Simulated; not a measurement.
# BN₂ (quartet): one geometry, many settings at a displaced geometry (v1)

Aim: run BN₂ (quartet) at one geometry under a spread of methods and options, and see what each costs and gives.

Computed with an electronic-structure code, Gaussian basis. Level: the settings change from run to run.

36 further runs of the same task are left out: 12 for a known fault of the program, 12 that didn't finish, 12 set aside as unsound or not needed.

## Step 1: What is computed

The geometry is a PBE0/def2-TZVP stationary point (not a proven minimum) with its atoms shifted at random (size 0.040 Å).

3 atoms, charge 0, spin multiplicity 4.

Atoms are counted from 1 here; the program's logs count them from 0.

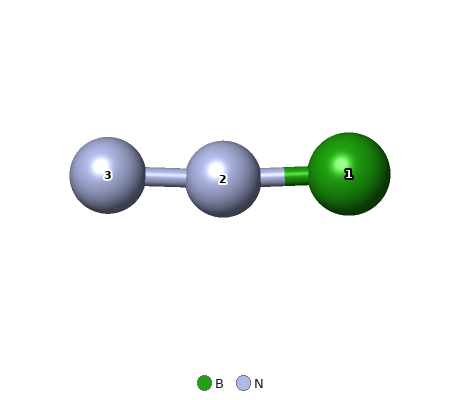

The geometry (boron green, nitrogen light blue); atoms are numbered from 1 in the order of the file.

Coordinates:

```xyz
3

B    -0.0154   -0.0090    1.2876
N    -0.0163   -0.0252   -0.0377
N     0.0317    0.0342   -1.2499
```

## Step 2: MP2 on ROHF/6-31G

in.yaml

```yaml
crystal:
  periodic: [false, false, false]
  atoms:
    - {symbol: B, position_ang: [-0.015433, -0.009008, 1.287640]}
    - {symbol: N, position_ang: [-0.016266, -0.025151, -0.037713]}
    - {symbol: N, position_ang: [0.031698, 0.034159, -1.249927]}
basis:
  gaussian: {orbitals: 6-31G}
magnetization: {spin_polarized: false, initial_magnetization: 3}
correlation: {method: mp2, electrons: all}
```

Run with:

```console
$ dft run in.yaml --threads 1 --pin off --events-out ev --progress --plain --max-ram 2393MiB
```

What it wrote:

```text
Functional definition: HF
  name "HF"
  cite "Fock, Z. Phys. 61, 126 (1930) doi:10.1007/BF01340294"
  parent pbe
  exchange = exact_x
  correlation = 0
395 factors; integrals over basis functions are off by at most 6.9e-5 eV
mean field evaluation 1: about -3626.5079 eV, gradient 1.9e1 eV
mean field evaluation 2: about -3626.7504 eV, gradient 1.9e1 eV
mean field evaluation 4: about -3629.4351 eV, gradient 3.3e0 eV
mean field evaluation 8: about -3629.5693 eV, gradient 6.3e-1 eV
mean field evaluation 16: about -3629.5990 eV, gradient 1.5e-4 eV
mean field -3629.59901045 eV, -133.3853034033 hartree, gradient 5.4e-6 eV, S^2 3.750000; 0 other end points of the search recorded, 0 dependent functions left out
mean field evaluation 32: about -3630.7235 eV, gradient 6.4e-4 eV
reference -3629.59901045 eV, -133.3853034033 hartree; 11, 8 occupied and 16, 19 virtual orbitals, 395 factors
second order -6.52399753 eV of doubles, -0.38764052 eV of singles
Total energy: -3636.51064849 eV, -133.6393014167 hartree
```

Wall time 0.7 s (1 thread of AMD EPYC, shared host).

## Step 3: BCCD/cc-pVDZ

in.yaml, as its differences from that of step 2:

```diff
@@ -7,4 +7,5 @@
 basis:
-  gaussian: {orbitals: 6-31G}
+  gaussian: {orbitals: cc-pVDZ}
 magnetization: {spin_polarized: false, initial_magnetization: 3}
-correlation: {method: mp2, electrons: all}
+hamiltonian: {xc: {name: PBE0}}
+correlation: {method: bccd, electrons: all}
```

Same command.

What it wrote (excerpt; [...] marks lines left out):

```text
Functional definition: PBE0
  name "PBE0"
  cite "Adamo & Barone, J. Chem. Phys. 110, 6158 (1999) doi:10.1063/1.478522"
  cite "Perdew, Burke & Ernzerhof, Phys. Rev. Lett. 77, 3865 (1996) doi:10.1103/PhysRevLett.77.3865"
  parent pbe
[...]
409 factors; integrals over basis functions are off by at most 1.0e-3 eV
[...]
mean field -3647.42523694 eV, -134.0404051440 hartree, gradient 1.7e-6 eV, S^2 3.750000; 0 other end points of the search recorded, 0 dependent functions left out
[...]
reference -3631.05294769 eV, -133.4387346116 hartree; 11, 8 occupied and 31, 34 virtual orbitals, 409 factors
second order -10.56137217 eV of doubles, -0.61810373 eV of singles
cycle   1  -10.30021273 eV  change    8.9e-1 eV  update   1.2e-1
[...]
cycle  13  -10.82558408 eV  change    8.2e-7 eV  update   9.3e-6
Total energy: -3641.87853177 eV, -133.8365674888 hartree
```

Run time: 6 s. Hardware: 1 thread of AMD EPYC, shared host.

From the report: correlation -10.8256 eV; largest double amplitude 0.07.

## Step 4: CCSD(T) on ROHF/cc-pVDZ

in.yaml, as its differences from that of step 3:

```diff
@@ -9,3 +9,4 @@
 magnetization: {spin_polarized: false, initial_magnetization: 3}
-hamiltonian: {xc: {name: PBE0}}
-correlation: {method: bccd, electrons: all}
+correlation: {method: ccsd_t, electrons: outside_noble_gas}
+accuracy: high
+output: {forces: true}
```

The command is unchanged.

What it wrote (excerpt; [...] marks lines left out):

```text
Functional definition: HF
  name "HF"
  cite "Fock, Z. Phys. 61, 126 (1930) doi:10.1007/BF01340294"
  parent pbe
[...]
845 factors; integrals over basis functions are off by at most 2.8e-9 eV
[...]
mean field -3631.37955561 eV, -133.4507372312 hartree, gradient 2.1e-8 eV, S^2 3.750000; 6 other end points of the search recorded, 0 dependent functions left out
determinant -3631.37955561 eV, -133.4507372312 hartree, with singles and doubles -3641.73725112 eV, -133.8313755205 hartree
determinant -3627.96782531 eV, -133.3253584554 hartree, with singles and doubles -3637.31215086 eV, -133.6687560854 hartree
determinant -3627.94775767 eV, -133.3246209829 hartree, with singles and doubles -3637.29214151 eV, -133.6680207554 hartree
3 core orbitals not correlated: weight in the atoms' cores, before any rotation towards them, 1.000 or more for the frozen orbitals, at most 0.000 for the correlated occupied ones
reference -3631.37955561 eV, -133.4507372312 hartree; 8, 5 occupied and 31, 34 virtual orbitals, 845 factors
second order -9.62318929 eV of doubles, -0.41339237 eV of singles
cycle   1  -10.35764068 eV  change    5.5e-5 eV  update   3.5e-3
[...]
cycle  20  -10.36148924 eV  change   8.3e-10 eV  update   1.2e-9
perturbative correction -0.43481379 eV, -0.0159791119 hartree
[...]
Total energy: -3642.17585863 eV, -133.8474940492 hartree
Atom 0 at    -0.015433    -0.009008     1.287640 Å, force    -0.074196    -0.108664     0.368137 eV/Å
Atom 1 at    -0.016266    -0.025151    -0.037713 Å, force     0.203856     0.292080    -1.588476 eV/Å
Atom 2 at     0.031698     0.034159    -1.249927 Å, force    -0.129660    -0.183416     1.220340 eV/Å
Dipole moment:    -0.003588    -0.002762     0.239955 e Å
```

Wall time 27 s (1 thread of AMD EPYC, shared host).

From the report: correlation -10.7963 eV; T1 0.054; largest double amplitude 0.07.

## Step 5: All runs side by side

Where basis and cores are those of an earlier UCCSDT(Q)/cc-pVDZ run (-3642.2445 eV), and the state is the same kind, the miss against it is given.

| level | correlated | functions | energy (eV) | from UCCSDT(Q) (meV) | time |
| --- | --- | --- | --- | --- | --- |
| MP2 on ROHF/6-31G | all | 27 | -3636.5106 |  | 0.7 s |
| BCCD/cc-pVDZ (on PBE0 orbitals) | all | 42 | -3641.8785 |  | 6 s |
| CCSD(T) on ROHF/cc-pVDZ | outside noble gas | 42 | -3642.1759 | 68.6 | 27 s |

## Step 6: Results

| quantity | value |
| --- | --- |
| runs | 3 |
| quickest | MP2 on ROHF/6-31G, 0.7 s |
| slowest | CCSD(T) on ROHF/cc-pVDZ, 27 s |

What this shows: Total energies in different bases, with other cores or another treatment of relativity can't be set against each other. CCSD(T) on ROHF/cc-pVDZ took 38 times as long as MP2 on ROHF/6-31G; the jobs differ in more than the method.
